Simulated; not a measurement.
# CH4BClSi: Born-Oppenheimer dynamics

Aim: follow CH4BClSi for 50 steps with a Langevin thermostat (500 K) and see how far bonds stretch and how energy moves between motion and potential.

Program: an electronic-structure code, Gaussian basis. Level of theory: BLYP/6-31G*. These are calculated values, not measurements.

### 1 Structure used throughout

An earlier PBE0-D4 in a triple-zeta def2 set relaxation fixed the geometry.

SMILES `Cl[SiH]1BC1`, 8 atoms, charge 0, spin multiplicity 1.

Atoms are counted from 1 here; the program's logs count them from 0.

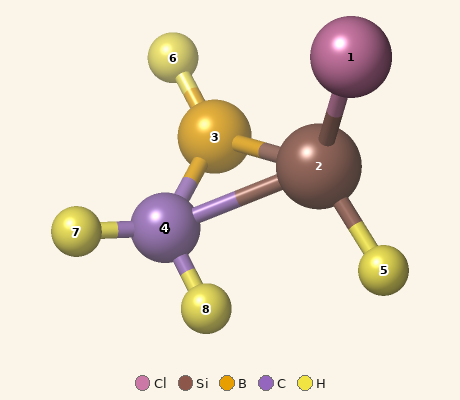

The geometry (chlorine pink, silicon brown, boron amber, carbon purple, hydrogen yellow); atoms are numbered from 1 in the order of the file.

### 2 The run

File in.yaml:

```yaml
crystal:
  periodic: [false, false, false]
  atoms:
    - {symbol: Cl, position_ang: [1.296993, 2.153605, -1.114691]}
    - {symbol: Si, position_ang: [-0.200214, 0.913756, -0.465272]}
    - {symbol: B, position_ang: [-0.162754, 0.007973, 1.186797]}
    - {symbol: C, position_ang: [0.001469, -1.021237, 0.133395]}
    - {symbol: H, position_ang: [-1.180934, 0.806237, -1.563675]}
    - {symbol: H, position_ang: [0.334944, 0.125514, 2.256191]}
    - {symbol: H, position_ang: [0.700950, -1.852322, 0.204497]}
    - {symbol: H, position_ang: [-0.698353, -1.190726, -0.693039]}
basis:
  gaussian: {orbitals: "6-31G*"}
hamiltonian: {xc: {name: BLYP}}
md: {timestep: 2 fs, n_steps: 50, ensemble: nvt_langevin, temperature: 500, initial_velocities: maxwell_boltzmann, friction: 0.01, seed: 895}
```

Run with:

```console
> dft run in.yaml --threads 2 --pin off --events-out ev --progress --plain --max-ram 4352MiB
```

The log of the run:

```text
Functional definition: BLYP
  name "BLYP"
  cite "Becke, Phys. Rev. A 38, 3098 (1988) doi:10.1103/PhysRevA.38.3098"
  cite "Lee, Yang & Parr, Phys. Rev. B 37, 785 (1988) doi:10.1103/PhysRevB.37.785"
  parameter beta = 0.0042
  parameter a = 0.04918
  parameter b = 0.132
  parameter c = 0.2533
  parameter d = 0.349
  exchange = b88_x(beta = beta)
  correlation = lyp_c(a = a, b = b, c = c, d = d)
913 factors; their error is unknown
mean field evaluation 1: about -22167.7316 eV, gradient 5.5e1 eV
mean field evaluation 2: about -22136.6422 eV, gradient 1.0e2 eV
mean field evaluation 4: about -22175.3957 eV, gradient 1.1e1 eV
mean field evaluation 8: about -22175.8126 eV, gradient 1.9e-1 eV
mean field evaluation 16: about -22175.7415 eV, gradient 1.6e-4 eV
mean field -22175.74147122 eV, -814.9434678099 hartree, gradient 5.0e-6 eV, S^2 0.000000; 0 other end points of the search recorded, 0 dependent functions left out
the calculation of the forces begins
reference -22175.74177621 eV, -814.9434790180 hartree; 23, 23 occupied and 53, 53 virtual orbitals, 913 factors
md step     0: t =     0.00 fs  T =   437.5 K  F+E_penalty+E_count = -22175.74147122 eV  E_kin = 0.452410 eV  (29 SCF iters)
these checks for a lower state are left out or cut short: starts, cluster_reference, orbital_swaps, neighbouring_geometries, increment
913 factors; their error is unknown
mean field -22175.64995849 eV, -814.9401047789 hartree, gradient 1.0e-5 eV, S^2 0.000000; 0 other end points of the search recorded, 0 dependent functions left out
the calculation of the forces begins
reference -22175.65026563 eV, -814.9401160664 hartree; 23, 23 occupied and 53, 53 virtual orbitals, 913 factors
md step     1: t =     2.00 fs  T =   404.9 K  F+E_penalty+E_count = -22175.64995849 eV  E_kin = 0.418725 eV  (31 SCF iters)
these checks for a lower state are left out or cut short: starts, cluster_reference, orbital_swaps, neighbouring_geometries, increment
913 factors; their error is unknown
mean field evaluation 32: about -22175.5563 eV, gradient 1.0e-5 eV
mean field -22175.55634499 eV, -814.9366645466 hartree, gradient 1.0e-5 eV, S^2 0.000000; 0 other end points of the search recorded, 0 dependent functions left out
the calculation of the forces begins
reference -22175.55665247 eV, -814.9366758460 hartree; 23, 23 occupied and 53, 53 virtual orbitals, 913 factors
md step     2: t =     4.00 fs  T =   300.8 K  F+E_penalty+E_count = -22175.55634499 eV  E_kin = 0.311023 eV  (31 SCF iters)
[... from here on, the SCF cycles and remarks between the steps are left out ...]
md step     3: t =     6.00 fs  T =   347.8 K  F+E_penalty+E_count = -22175.60712275 eV  E_kin = 0.359603 eV  (31 SCF iters)
md step     4: t =     8.00 fs  T =   337.0 K  F+E_penalty+E_count = -22175.59053745 eV  E_kin = 0.348485 eV  (30 SCF iters)
md step     5: t =    10.00 fs  T =   339.6 K  F+E_penalty+E_count = -22175.53377496 eV  E_kin = 0.351134 eV  (30 SCF iters)
md step     6: t =    12.00 fs  T =   369.3 K  F+E_penalty+E_count = -22175.57687972 eV  E_kin = 0.381916 eV  (31 SCF iters)
md step     7: t =    14.00 fs  T =   354.2 K  F+E_penalty+E_count = -22175.52233649 eV  E_kin = 0.366241 eV  (31 SCF iters)
md step     8: t =    16.00 fs  T =   375.2 K  F+E_penalty+E_count = -22175.52517838 eV  E_kin = 0.388007 eV  (31 SCF iters)
md step     9: t =    18.00 fs  T =   493.3 K  F+E_penalty+E_count = -22175.59755865 eV  E_kin = 0.510061 eV  (31 SCF iters)
md step    10: t =    20.00 fs  T =   458.3 K  F+E_penalty+E_count = -22175.52705354 eV  E_kin = 0.473891 eV  (31 SCF iters)
md step    11: t =    22.00 fs  T =   540.2 K  F+E_penalty+E_count = -22175.53363879 eV  E_kin = 0.558623 eV  (31 SCF iters)
md step    12: t =    24.00 fs  T =   648.1 K  F+E_penalty+E_count = -22175.63696891 eV  E_kin = 0.670211 eV  (31 SCF iters)
md step    13: t =    26.00 fs  T =   567.1 K  F+E_penalty+E_count = -22175.53564291 eV  E_kin = 0.586415 eV  (31 SCF iters)
md step    14: t =    28.00 fs  T =   605.8 K  F+E_penalty+E_count = -22175.49647703 eV  E_kin = 0.626418 eV  (31 SCF iters)
md step    15: t =    30.00 fs  T =   688.8 K  F+E_penalty+E_count = -22175.58058946 eV  E_kin = 0.712235 eV  (30 SCF iters)
md step    16: t =    32.00 fs  T =   607.5 K  F+E_penalty+E_count = -22175.48368236 eV  E_kin = 0.628218 eV  (29 SCF iters)
md step    17: t =    34.00 fs  T =   452.0 K  F+E_penalty+E_count = -22175.34995325 eV  E_kin = 0.467399 eV  (30 SCF iters)
md step    18: t =    36.00 fs  T =   494.4 K  F+E_penalty+E_count = -22175.43025185 eV  E_kin = 0.511287 eV  (29 SCF iters)
md step    19: t =    38.00 fs  T =   430.2 K  F+E_penalty+E_count = -22175.31995071 eV  E_kin = 0.444852 eV  (29 SCF iters)
md step    20: t =    40.00 fs  T =   419.3 K  F+E_penalty+E_count = -22175.30587771 eV  E_kin = 0.433590 eV  (30 SCF iters)
md step    21: t =    42.00 fs  T =   436.2 K  F+E_penalty+E_count = -22175.42808917 eV  E_kin = 0.451034 eV  (30 SCF iters)
md step    22: t =    44.00 fs  T =   357.5 K  F+E_penalty+E_count = -22175.34913667 eV  E_kin = 0.369721 eV  (30 SCF iters)
md step    23: t =    46.00 fs  T =   386.2 K  F+E_penalty+E_count = -22175.35497219 eV  E_kin = 0.399366 eV  (30 SCF iters)
md step    24: t =    48.00 fs  T =   434.4 K  F+E_penalty+E_count = -22175.37401828 eV  E_kin = 0.449239 eV  (30 SCF iters)
md step    25: t =    50.00 fs  T =   342.0 K  F+E_penalty+E_count = -22175.24062876 eV  E_kin = 0.353645 eV  (29 SCF iters)
md step    26: t =    52.00 fs  T =   336.7 K  F+E_penalty+E_count = -22175.26894643 eV  E_kin = 0.348156 eV  (31 SCF iters)
md step    27: t =    54.00 fs  T =   509.9 K  F+E_penalty+E_count = -22175.37344594 eV  E_kin = 0.527261 eV  (31 SCF iters)
md step    28: t =    56.00 fs  T =   363.5 K  F+E_penalty+E_count = -22175.24167331 eV  E_kin = 0.375906 eV  (31 SCF iters)
md step    29: t =    58.00 fs  T =   534.8 K  F+E_penalty+E_count = -22175.36812038 eV  E_kin = 0.553018 eV  (31 SCF iters)
md step    30: t =    60.00 fs  T =   569.1 K  F+E_penalty+E_count = -22175.42050226 eV  E_kin = 0.588445 eV  (31 SCF iters)
md step    31: t =    62.00 fs  T =   450.8 K  F+E_penalty+E_count = -22175.28691932 eV  E_kin = 0.466112 eV  (31 SCF iters)
md step    32: t =    64.00 fs  T =   595.3 K  F+E_penalty+E_count = -22175.30653755 eV  E_kin = 0.615580 eV  (30 SCF iters)
md step    33: t =    66.00 fs  T =   620.1 K  F+E_penalty+E_count = -22175.34211289 eV  E_kin = 0.641186 eV  (30 SCF iters)
md step    34: t =    68.00 fs  T =   554.5 K  F+E_penalty+E_count = -22175.27532972 eV  E_kin = 0.573409 eV  (31 SCF iters)
md step    35: t =    70.00 fs  T =   570.7 K  F+E_penalty+E_count = -22175.36996299 eV  E_kin = 0.590149 eV  (30 SCF iters)
md step    36: t =    72.00 fs  T =   549.2 K  F+E_penalty+E_count = -22175.27946394 eV  E_kin = 0.567900 eV  (30 SCF iters)
md step    37: t =    74.00 fs  T =   445.8 K  F+E_penalty+E_count = -22175.24984182 eV  E_kin = 0.461015 eV  (30 SCF iters)
md step    38: t =    76.00 fs  T =   432.8 K  F+E_penalty+E_count = -22175.24778295 eV  E_kin = 0.447572 eV  (28 SCF iters)
md step    39: t =    78.00 fs  T =   435.5 K  F+E_penalty+E_count = -22175.25277711 eV  E_kin = 0.450372 eV  (30 SCF iters)
md step    40: t =    80.00 fs  T =   379.0 K  F+E_penalty+E_count = -22175.22589972 eV  E_kin = 0.391936 eV  (30 SCF iters)
md step    41: t =    82.00 fs  T =   445.8 K  F+E_penalty+E_count = -22175.32129150 eV  E_kin = 0.461017 eV  (30 SCF iters)
md step    42: t =    84.00 fs  T =   568.8 K  F+E_penalty+E_count = -22175.43351202 eV  E_kin = 0.588164 eV  (30 SCF iters)
md step    43: t =    86.00 fs  T =   561.0 K  F+E_penalty+E_count = -22175.36835860 eV  E_kin = 0.580117 eV  (30 SCF iters)
md step    44: t =    88.00 fs  T =   576.3 K  F+E_penalty+E_count = -22175.37212812 eV  E_kin = 0.595940 eV  (30 SCF iters)
md step    45: t =    90.00 fs  T =   695.4 K  F+E_penalty+E_count = -22175.52472089 eV  E_kin = 0.719086 eV  (30 SCF iters)
md step    46: t =    92.00 fs  T =   558.1 K  F+E_penalty+E_count = -22175.39267176 eV  E_kin = 0.577103 eV  (30 SCF iters)
md step    47: t =    94.00 fs  T =   472.6 K  F+E_penalty+E_count = -22175.32030521 eV  E_kin = 0.488655 eV  (30 SCF iters)
md step    48: t =    96.00 fs  T =   527.1 K  F+E_penalty+E_count = -22175.44220648 eV  E_kin = 0.545041 eV  (30 SCF iters)
md step    49: t =    98.00 fs  T =   558.6 K  F+E_penalty+E_count = -22175.47885344 eV  E_kin = 0.577628 eV  (31 SCF iters)
these checks for a lower state are left out or cut short: starts, cluster_reference, orbital_swaps, neighbouring_geometries, increment
913 factors; their error is unknown
mean field -22175.56081140 eV, -814.9368286841 hartree, gradient 1.2e-5 eV, S^2 0.000000; 0 other end points of the search recorded, 0 dependent functions left out
the calculation of the forces begins
reference -22175.56112199 eV, -814.9368400981 hartree; 23, 23 occupied and 53, 53 virtual orbitals, 913 factors
913 factors; their error is unknown
mean field evaluation 416: about -22174.8873 eV, gradient 1.4e1 eV
mean field -22175.56081140 eV, -814.9368286841 hartree, gradient 1.3e-5 eV, S^2 0.000000; 1 other end points of the search recorded, 0 dependent functions left out
the calculation of the forces begins
reference -22175.56112199 eV, -814.9368400981 hartree; 23, 23 occupied and 53, 53 virtual orbitals, 913 factors
md step    50: t =   100.00 fs  T =   630.2 K  F+E_penalty+E_count = -22175.56081140 eV  E_kin = 0.651638 eV  (30 SCF iters)
Total energy: -22175.56112199 eV, -814.9368400981 hartree
Atom 0 at     1.605317     1.804237    -0.798403 Å, force    -0.126257     0.281359    -0.389743 eV/Å
Atom 1 at    -0.369556     1.087428    -0.734567 Å, force     0.746002    -0.011332     0.597462 eV/Å
Atom 2 at    -0.638527    -0.095284     0.670760 Å, force     0.410597    -0.954139     2.212036 eV/Å
Atom 3 at    -0.720729    -1.052079    -0.466710 Å, force    -0.341276     0.182470    -0.589961 eV/Å
Atom 4 at    -1.240871     1.475388    -1.819106 Å, force    -0.260901     0.212639    -0.918312 eV/Å
Atom 5 at    -0.058003    -0.236166     1.789597 Å, force    -0.647035     0.164192    -1.295101 eV/Å
Atom 6 at    -0.129920    -1.983338    -0.506778 Å, force    -0.117152     0.064011     0.069223 eV/Å
Atom 7 at    -1.439469    -1.009484    -1.321883 Å, force     0.336020     0.060799     0.314396 eV/Å
Dipole moment:    -0.298393    -0.100213    -0.271510 e Å
```

Run time: 51 s. Hardware: 2 threads of Arm Neoverse V2, shared host.

### 3 The trajectory

Every 4 steps, with energies from the start:

| time (fs) | T (K) | potential (meV) | Cl1–Si2 (Å) |
| --- | --- | --- | --- |
| 0.0 | 438 | 0.0 | 2.050 |
| 8.0 | 337 | 150.9 | 1.996 |
| 16.0 | 375 | 216.3 | 2.009 |
| 24.0 | 648 | 104.5 | 2.104 |
| 32.0 | 608 | 257.8 | 2.221 |
| 40.0 | 419 | 435.6 | 2.278 |
| 48.0 | 434 | 367.5 | 2.262 |
| 56.0 | 364 | 499.8 | 2.202 |
| 64.0 | 595 | 434.9 | 2.116 |
| 72.0 | 549 | 462.0 | 2.041 |
| 80.0 | 379 | 515.6 | 2.013 |
| 88.0 | 576 | 369.3 | 2.039 |
| 96.0 | 527 | 299.3 | 2.078 |

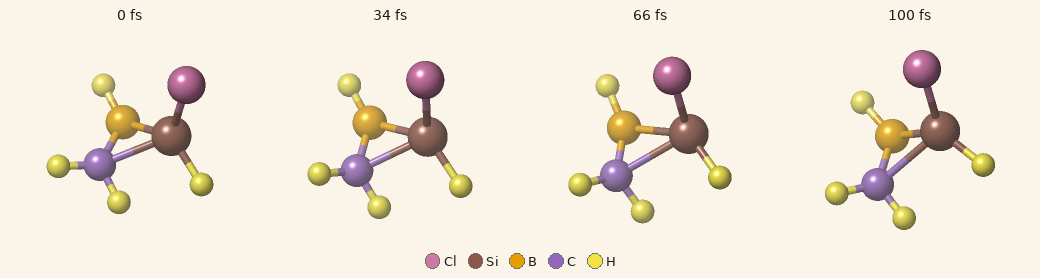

Four frames; sticks are those of the first frame.

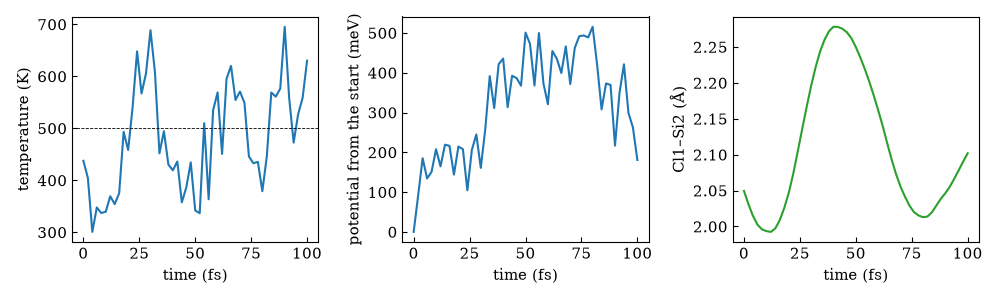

Temperature (the set value dashed), potential energy and the bond that swings most.

Positions (Å) and forces (eV/Å) at 100.0 fs:

```xyz
8

Cl    1.605    1.804   -0.798   -0.126    0.281   -0.390
Si   -0.370    1.087   -0.735    0.746   -0.011    0.597
B    -0.639   -0.095    0.671    0.411   -0.954    2.212
C    -0.721   -1.052   -0.467   -0.341    0.182   -0.590
H    -1.241    1.475   -1.819   -0.261    0.213   -0.918
H    -0.058   -0.236    1.790   -0.647    0.164   -1.295
H    -0.130   -1.983   -0.507   -0.117    0.064    0.069
H    -1.439   -1.009   -1.322    0.336    0.061    0.314
```

### 4 Results

| quantity | value |
| --- | --- |
| length | 50 steps of 2.0 fs |
| temperature, first and last frame | 438, 630 K |
| temperature, second half | mean 511 K, from 337 to 695 K |
| swing of the potential | 516 meV |
| range of Cl1–Si2 | 1.992 to 2.278 Å |

The temperature starts at 438 K and ranges from 301 to 695 K; in so small a system it swings widely. The first value differs from the one set because the log counts other degrees of freedom than the draw of velocities did. Cl1–Si2 swings most, by 0.29 Å; no bond breaks. A run of 100 fs gives no averages.
